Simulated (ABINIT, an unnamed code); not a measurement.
# Quasiparticle gap of AlGaN2 (P3m1) in ABINIT, part 3 of 3

Wanted: ground state, empty states, screening and self-energy for AlGaN2 (P3m1).

ABINIT 10.8.3.22 (patched build); LDA and many-body steps on it, plane waves. Known limits of the many-body steps: not at the basis limit; exchange with frozen shells missing; no spin-orbit coupling; coarse k mesh.

So far. Step 3 (Bands along the symmetry lines): The gap is 2.921 eV, as in the run before at this level. Step 4 (Empty states on the mesh, 3×3×2 mesh, 91 bands): On this mesh the gap is 2.921 eV.

## (5) Screening, 3×3×2 mesh, 83 bands, screening to 176.9 eV

The RPA dielectric matrix is built and inverted for each q.

This step: RPA screening on LDA, plane waves, norm-conserving pseudopotentials.

File run.abi:

```
acell 3*1.0 Angstrom
rprim 
  3.145282644058 -0.000000000015 0.000000000000
  -1.572641322016 2.723894671844 0.000000000000
  0.000000000000 0.000000000000 5.096893730000
ntypat 3
znucl 13 31 7
natom 4
typat 1 2 3 3
xred 
  0.000000000000 0.000000000000 0.999263770000
  0.666666666667 0.333333333333 0.497174210000
  0.666666666667 0.333333333333 0.111803640000
  0.000000000000 0.000000000000 0.628158390000
pp_dirpath "pseudos"
pseudos "Al.upf, Ga.upf, N.upf"
ecut 36
ngkpt 3 3 2
nshiftk 1
shiftk 0 0 0
kptopt 1
chksymbreak 0
istwfk *1
occopt 1
irdwfk 1
optdriver 3
nband 83
ecuteps 6.5
inclvkb 2
awtr 1
symchi 1
indata_prefix "in"
outdata_prefix "out"
tmpdata_prefix "tmp"
```

Launch:

```bash
$ abinit run.abi > log
```

Numbers of over 12 decimals in the logs are rounded to 6 here.

Output:

```text
.Version 10.8.3.22 of ABINIT. v10.8.2 released Aug 2026.

 Symmetries : space group P3 m 1 (#156); Bravais hP (primitive hexag.)
[... echo of the input left out ...]
== DATASET  1 ==================================================================
-   mpi_nproc: 1, omp_nthreads: -1 (-1 if OMP is not activated)

--- !DatasetInfo
iteration_state: {dtset: 1, }
dimensions: {natom: 4, nkpt: 6, mband: 83, nsppol: 1, nspinor: 1, nspden: 1, mpw: 3066, }
cutoff_energies: {ecut:  36.0, pawecutdg:  -1.0, }
electrons: {nelect:   2.60000000E+01, charge:   0.00000000E+00, occopt:   1.00000000E+00, tsmear:   1.00000000E-02, }

 SCREENING: Calculation of the susceptibility and dielectric matrices

 Based on a program developped by R.W. Godby, V. Olevano, G. Onida, and L. Reining.
 Incorporated in ABINIT by V. Olevano, G.-M. Rignanese, and M. Torrent.
.Using double precision arithmetic ; gwpc =  8

[... cell and pseudopotentials left out ...]
--------------------------------------------------------------------------------

 ==== K-mesh for the wavefunctions ====
 Number of points in the irreducible wedge :     6
[... list of points left out ...]
 Together with  6 symmetry operations and time-reversal symmetry
 yields    18 points in the full Brillouin Zone.

 ==== Q-mesh for the screening function ====
 Number of points in the irreducible wedge :     6
[... list of points left out ...]
 Together with  6 symmetry operations and time-reversal symmetry
 yields    18 points in the full Brillouin Zone.

 setmesh: FFT mesh size selected  =    20x   20x   40
          total number of points  =        16000

 vcoul_init : cutoff-mode = AUXILIARY_FUNCTION
 q-points for optical limit:   1
     1)      0.000010    0.000020    0.000030

- screening: taking advantage of time-reversal symmetry
- Maximum band index for partially occupied states nbvw = 13
- Remaining bands to be divided among processors   nbcw = 70
- Number of bands treated by each node ~70

 Number of electrons calculated from density =   26.0000; Expected =   26.0000
 average of density, n =  0.088231
 r_s =    1.3935
 omega_plasma =   28.6527 [eV]

 calculating chi0 at frequencies [eV] :
  1    0.000000E+00    0.000000E+00
  2    0.000000E+00    2.865274E+01

--------------------------------------------------------------------------------
  q-point number  1        q = ( 0.000000, 0.000000, 0.000000) [r.l.u.]
--------------------------------------------------------------------------------
[... chi0 elements left out ...]
 For q-point:  0.000010 0.000020 0.000030
  dielectric constant =   6.5811
  dielectric constant without local fields =   7.1677

  Average fulfillment of the sum rule on Im[epsilon] for q-point    1 :     58.27  [%]
[... wings left out ...]
  q-point number  2        q = ( 0.333333, 0.000000, 0.000000) [r.l.u.]
--------------------------------------------------------------------------------
[... chi0 elements left out ...]
  Average fulfillment of the sum rule on Im[epsilon] for q-point    2 :     64.54  [%]

 [... 4 further q-points ...]
```

This step gave:

```
ε∞ with local fields, on this mesh, along the program's q direction : 6.581
the same without local fields                                       : 7.168
plasma frequency                                                    : 28.65 eV
plane waves in the screening matrix                                 : 245
```

Local fields lower ε∞ by 8 %. On a Γ-centred mesh this coarse the value itself is usually too large, while a short band sum pulls it down.

## (6) Self-energy, 3×3×2 mesh, 83 bands, screening to 176.9 eV

The self-energy is evaluated for the states that the input lists, and the levels follow from it, in one-shot runs by the linearised quasiparticle equation.

This step: G0W0 on LDA, plane waves, norm-conserving pseudopotentials.

run.abi: that of step 5 with these lines changed.

```diff
@@ -25,8 +25,15 @@
 irdwfk 1
-optdriver 3
+optdriver 4
 nband 83
+gwcalctyp 0
+ecutsigx 36
+symsigma 1
+nkptgw 1
+kptgw 
+  0.0000000000 0.0000000000 0.0000000000
+bdgw 
+  12 15
 ecuteps 6.5
-inclvkb 2
-awtr 1
-symchi 1
+irdscr 1
+ppmodel 1
 indata_prefix "in"
```

Launch:

```bash
$ abinit run.abi > log
```

Output:

```text
.Version 10.8.3.22 of ABINIT. v10.8.2 released Aug 2026.

 Symmetries : space group P3 m 1 (#156); Bravais hP (primitive hexag.)
[... echo of the input left out ...]
== DATASET  1 ==================================================================
-   mpi_nproc: 1, omp_nthreads: -1 (-1 if OMP is not activated)

--- !DatasetInfo
iteration_state: {dtset: 1, }
dimensions: {natom: 4, nkpt: 6, mband: 83, nsppol: 1, nspinor: 1, nspden: 1, mpw: 3066, }
cutoff_energies: {ecut:  36.0, pawecutdg:  -1.0, }
electrons: {nelect:   2.60000000E+01, charge:   0.00000000E+00, occopt:   1.00000000E+00, tsmear:   1.00000000E-02, }

 SIGMA: Calculation of the GW corrections

 Based on a program developped by R.W. Godby, V. Olevano, G. Onida, and L. Reining.
 Incorporated in ABINIT by V. Olevano, G.-M. Rignanese, and M. Torrent.
.Using double precision arithmetic ; gwpc =  8

[... cell and pseudopotentials left out ...]
--------------------------------------------------------------------------------

 ==== K-mesh for the wavefunctions ====
 Number of points in the irreducible wedge :     6
[... list of points left out ...]
 Together with  6 symmetry operations and time-reversal symmetry
 yields    18 points in the full Brillouin Zone.

 ==== Q-mesh for screening function ====
 Number of points in the irreducible wedge :     6
[... list of points left out ...]
 Together with  6 symmetry operations and time-reversal symmetry
 yields    18 points in the full Brillouin Zone.

 vcoul_init : cutoff-mode = AUXILIARY_FUNCTION
 q-points for optical limit:   1
     1)      0.000010    0.000020    0.000030
 setmesh: FFT mesh size selected  =    27x   27x   54
          total number of points  =        39366

 Number of electrons calculated from density =   26.0000; Expected =   26.0000
 average of density, n =  0.088231
 r_s =    1.3935
 omega_plasma =   28.6527 [eV]

 === KS Band Gaps ===
  >>>> For spin  1
   Minimum direct gap =   2.9210 [eV], located at k-point      :   0.0000  0.0000  0.0000
   Fundamental gap    =   2.9210 [eV], Top of valence bands at :   0.0000  0.0000  0.0000
                                       Bottom of conduction at :   0.0000  0.0000  0.0000
 SIGMA fundamental parameters:
 PLASMON POLE MODEL  1
 number of plane-waves for SigmaX                 3027
 number of plane-waves for SigmaC and W            245
 number of plane-waves for wavefunctions          3027
 number of bands                                    83
 number of independent spin polarizations            1
 number of spinorial components                      1
 number of k-points in IBZ                           6
 number of q-points in IBZ                           6
 number of symmetry operations                       6
 number of k-points in BZ                           18
 number of q-points in BZ                           18
 number of frequencies for dSigma/dE                 9
 frequency step for dSigma/dE [eV]                0.25
 number of omega for Sigma on real axis              0
 max omega for Sigma on real axis  [eV]           0.00
 zcut for avoiding poles [eV]                     0.10

 EPSILON^-1 parameters (SCR file):
 dimension of the eps^-1 matrix on file            245
 dimension of the eps^-1 matrix used               245
 number of plane-waves for wavefunctions          3027
 number of bands                                    83
 number of q-points in IBZ                           6
 number of frequencies                               2
 number of real frequencies                          1
 number of imag frequencies                          1

 matrix elements of self-energy operator (all in [eV])

 Perturbative Calculation

--- !SelfEnergy_ee
iteration_state: {dtset: 1, }
kpoint     : [   0.000,    0.000,    0.000, ]
spin       : 1
KS_gap     :    2.921
QP_gap     :    3.803
Delta_QP_KS:    0.882
data: !SigmaeeData |
     Band     E0 <VxcDFT>   SigX SigC(E0)      Z dSigC/dE  Sig(E)    E-E0       E
       12   5.381 -17.816 -21.198   3.423   0.793  -0.261 -17.783   0.033   5.414
       13   5.381 -17.816 -21.198   3.423   0.793  -0.261 -17.783   0.033   5.414
       14   8.302 -13.907  -9.027  -3.756   0.815  -0.227 -12.992   0.915   9.217
       15  10.864 -12.213  -6.717  -4.298   0.827  -0.210 -11.223   0.990  11.854

== END DATASET(S) ==============================================================
================================================================================

 -outvars: echo values of variables after computation  --------
           etotal      0.0000000000E+00
            nband          83
             nkpt           6
          spgroup         156
 [... the other variables as echoed above ...]

 Calculation completed.
```

This step gave:

| Property | Result |
| --- | --- |
| G0W0 gap on the points computed | 3.803 eV |
| starting gap on the mesh | 2.921 eV |
| k of the valence top | 0, 0, 0 |
| k of the conduction bottom | 0, 0, 0 |
| Z at the valence top | 0.793 |
| Z at the conduction bottom | 0.815 |
| least direct G0W0 gap on the computed points | 3.803 eV |

The gap on the mesh goes from 2.92 eV to 3.80 eV, a correction of +0.88 eV.

Limits: finite bands, cutoff and mesh; exchange with frozen shells missing; no spin-orbit coupling; coarse k mesh. v1 is the top filled band, c1 the lowest empty one. The levels before and after the correction (eV, zero at the valence-band top of each column):

|  | conduction bottom | valence top |
| --- | --- | --- |
| Kohn-Sham | 2.92 | 0.00 |
| G0W0 | 3.80 | 0.00 |

|  | level | energy (eV) |
| --- | --- | --- |
| Kohn-Sham | Γ v2-v1 | 0.000 |
| Kohn-Sham | Γ c1 | 2.921 |
| Kohn-Sham | Γ c2 | 5.483 |
| G0W0 | Γ v2-v1 | 0.000 |
| G0W0 | Γ c1 | 3.803 |
| G0W0 | Γ c2 | 6.440 |

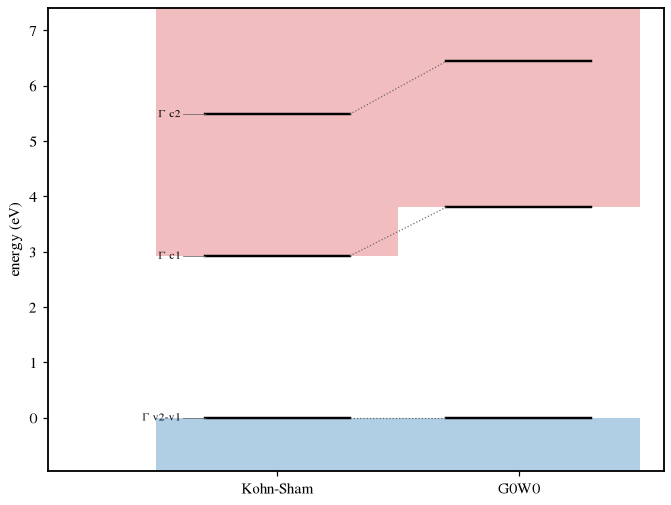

Levels before and after the correction. Shaded: valence and conduction bands.

## (8) What came out

```json
{
 "LDA gap": "2.92 eV, direct",
 "G0W0 gap on the mesh": "3.80 eV",
 "GW settings": "3×3×2 mesh, 83 bands, screening to 176.9 eV, Godby-Needs plasmon pole",
 "known limits": "not at the basis limit; exchange with frozen shells missing; no spin-orbit coupling; coarse k mesh"
}
```

In words: G0W0 moves the gap on the mesh from 2.92 eV to 3.80 eV (+0.88 eV), with Z of 0.79 and 0.81 at the edges. Local fields lower the RPA ε∞ on this mesh from 7.17 to 6.58; a Γ-centred mesh this coarse tends to raise both, most where the direct gap is narrow, while a short band sum lowers them. Only 1 of the mesh's irreducible points was corrected, so a valley elsewhere could overtake. The dearest step here is «bands along the symmetry lines». Bands and cutoff are finite, so the gap is not at the basis limit. The miss can reach some tenths of an eV and take either sign; the mesh is an error of its own. In the G0W0 run levels were corrected at 1 k point alone, so a gap called «on the mesh» is the least over those, and an edge elsewhere would be missed. The 3×3×2 mesh is coarse for this cell, which bears on the long-range parts of exchange and screening. The norm-conserving file of at least one element keeps a d shell over frozen s and p shells of the same row. Exchange with those shells is missing from the self-energy, an error of 0.3 to 0.9 eV in cases checked, whose sign depends on which edge lies on those atoms. The many-body steps are scalar-relativistic: spin-orbit coupling is not in them.

[Paths, hosts, dates, memory and timing lines, banners, echoed tables and standing remarks are left out of the program output.]

[Logs are printed without paths, hosts, clocks, repeated set-up lines and the standing remarks that a program may print on its own settings, such as how far it seeks lower states.]

[Runs of the session that timed out or met a known fault of the program may be left out.]

[Hosts, paths, dates, database ids (printed as entryN), source tags and the programs' standing remarks are cut or masked in the printed files.]

[G0W0 gaps are taken among the corrected bands and points alone; a level outside them can change the order at an edge.]

[Where the unnamed code stands beside ABINIT at settings called matched, ABINIT's density can come from a denser mesh and the files from another edition; pairs whose starting gaps differed by over 0.03 eV were left out, so agreement reads better than it is.]
